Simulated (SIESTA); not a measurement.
# Hf2Sb: 7 runs along one coordinate

System: Hf2Sb (3 atoms in the cell).
Method: Kohn-Sham DFT of a periodic cell, PBE, PseudoDojo 0.4 standard, converted to PSML, no spin polarisation (SIESTA 5.4.2).

The 7 runs differ only in the geometry, by an even scaling of the cell at fixed fractional positions. The structure was made by swapping elements on the sites of another compound; it need not be a known phase.

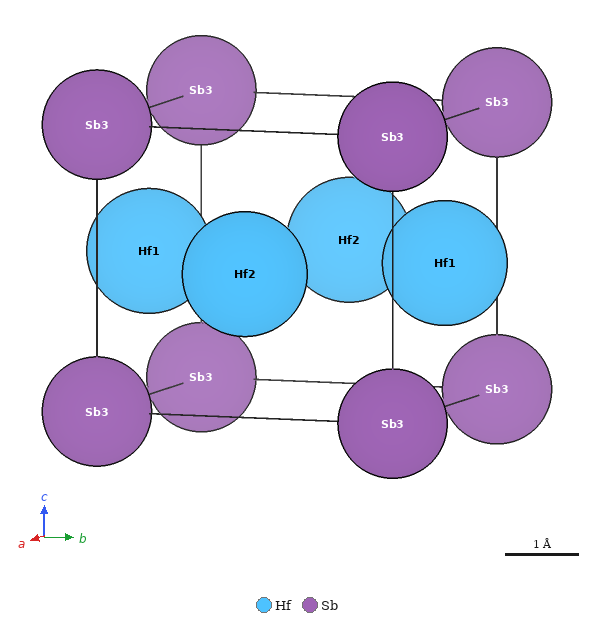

Figure 1. The structure of run 4 (spheres-only view of the cell of the calculation, seen slightly off an axis; atoms are numbered from 1 in the order of the input). An atom can appear more than once, as a periodic image.

### Input of run 4
```
SystemName                      Hf2Sb
SystemLabel                     Hf2Sb
NumberOfSpecies                 2
NumberOfAtoms                   3
%block ChemicalSpeciesLabel
  1  72 Hf
  2  51 Sb
%endblock ChemicalSpeciesLabel
%include structure.fdf

%block kgrid.MonkhorstPack
    4   0   0  0.0
    0   4   0  0.0
    0   0   7  0.0
%endblock kgrid.MonkhorstPack
XC.Functional                   GGA
XC.Authors                      PBE
PAO.BasisSize                   DZP
PAO.EnergyShift                 0.002 Ry
Mesh.Cutoff                     800 Ry
OccupationFunction              FD
ElectronicTemperature           0.05 eV
MaxSCFIterations                120
SCF.MustConverge                false
SCF.Mixer.Method                Pulay
SCF.Mixer.Weight                0.25
SCF.Mixer.History               8
SCF.DM.Tolerance                5.0e-05
SCF.H.Tolerance                 1.0e-03 eV
WriteForces                     true
Charge.Mulliken                 end
```

### File structure.fdf of run 4
```
LatticeConstant                 1.0 Ang
%block LatticeVectors
     4.3426820000     0.0000000000     0.0000000000
     0.0000000000     4.3426820000     0.0000000000
     0.0000000000     0.0000000000     4.0007220000
%endblock LatticeVectors
AtomicCoordinatesFormat         Fractional
%block AtomicCoordinatesAndAtomicSpecies
     0.5000000000     0.0000000000     0.5000000000  1  Hf
     0.0000000000     0.5000000000     0.5000000000  1  Hf
     0.0000000000     0.0000000000     0.0000000000  2  Sb
%endblock AtomicCoordinatesAndAtomicSpecies
```

Command:
```bash
siesta Hf2Sb.fdf > Hf2Sb.out 2>&1
```

Lattice vectors (Å) and fractional positions of run 4:
```
   4.342682    0.000000    0.000000
   0.000000    4.342682    0.000000
   0.000000    0.000000    4.000722
Hf  0.500000  0.000000  0.500000
Hf  0.000000  0.500000  0.500000
Sb  0.000000  0.000000  0.000000
```

Run 3 differs from it as follows:
```diff
-     4.3426820000     0.0000000000     0.0000000000
-     0.0000000000     4.3426820000     0.0000000000
-     0.0000000000     0.0000000000     4.0007220000
+     4.3135356050     0.0000000000     0.0000000000
+     0.0000000000     4.3135356050     0.0000000000
+     0.0000000000     0.0000000000     3.9738707077
```

### Results, with one run withheld

| run | volume per atom (Å³) | free energy per atom, from the lowest run given (meV) | pressure (GPa) |
| --- | --- | --- | --- |
| 1 | 23.641 | 51.85 | 8.72 |
| 2 | 24.144 | 28.57 | 6.20 |
| 3 | 24.647 | ? | ? |
| 4 | 25.150 | 3.28 | 1.98 |
| 5 | 25.653 | 0.00 | 0.14 |
| 6 | 26.156 | 2.21 | −1.51 |
| 7 | 26.659 | 9.44 | −3.08 |

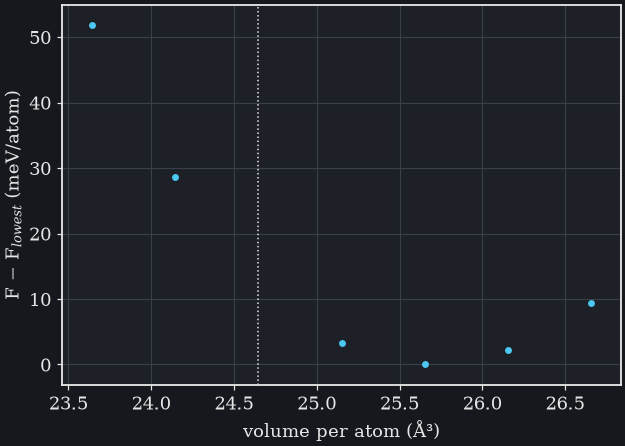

Figure 2. Free energy per atom of the runs given; the dotted line marks run 3.

Fit the runs given and predict run 3.

A cubic polynomial in V^(−2/3) (the Birch–Murnaghan form), fitted to the 6 runs given, misses them by under 0.01 meV per atom. With x = V^(−2/3) − 0.11635 Å⁻², it reads F = 2.7241 + 3645.7 x + 1.2089e+06 x² − 1.0412e+06 x³ (meV per atom). At run 3 it gives 12.60 meV per atom, and the run itself gives 12.62. The slope of the fit gives a pressure −dF/dV of 3.99 GPa there, and the run prints 4.01 GPa. The fit has its minimum at 25.694 Å³ per atom, where V d²F/dV² gives 88.7 GPa. Cell shape and fractional positions are held, so this is the stiffness under even scaling; the relaxed bulk modulus wasn't computed.

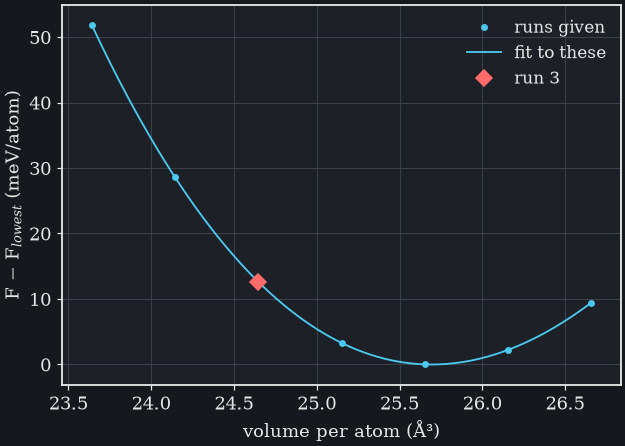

Figure 3. The fit and the withheld run.

### Some lines of the output (run 3)
```
[...]
outcell: Cell volume (Ang**3)        :     73.9402
stepf: Fermi-Dirac step function
siesta: Etot    =     -5543.514047
siesta: FreeEng =     -5543.529831
        iscf     Eharris(eV)        E_KS(eV)     FreeEng(eV)     dDmax    Ef(eV) dHmax(eV)
siesta: E_KS(eV) =            -5544.0634
siesta: E_KS - E_eggbox =     -5544.0634
siesta: Etot    =     -5544.063416
siesta: FreeEng =     -5544.082337
siesta:         Fermi =      -4.267524
siesta: Cell volume =         73.940181 Ang**3
    Orbital volume contribution        =           4.777022 eV
```

Notes: Spin–orbit coupling is left out, which matters for Hf. With a small basis of atomic orbitals these values can differ much from converged plane-wave results.

Run times: 7 timed runs behind this (PBE single point; inputs of 3 atoms) needed 2.1 to 2.6 min of wall time each (median 2.2 min), on one thread of Intel Xeon at 2.6 GHz (Ice Lake). The hosts were shared with other jobs.
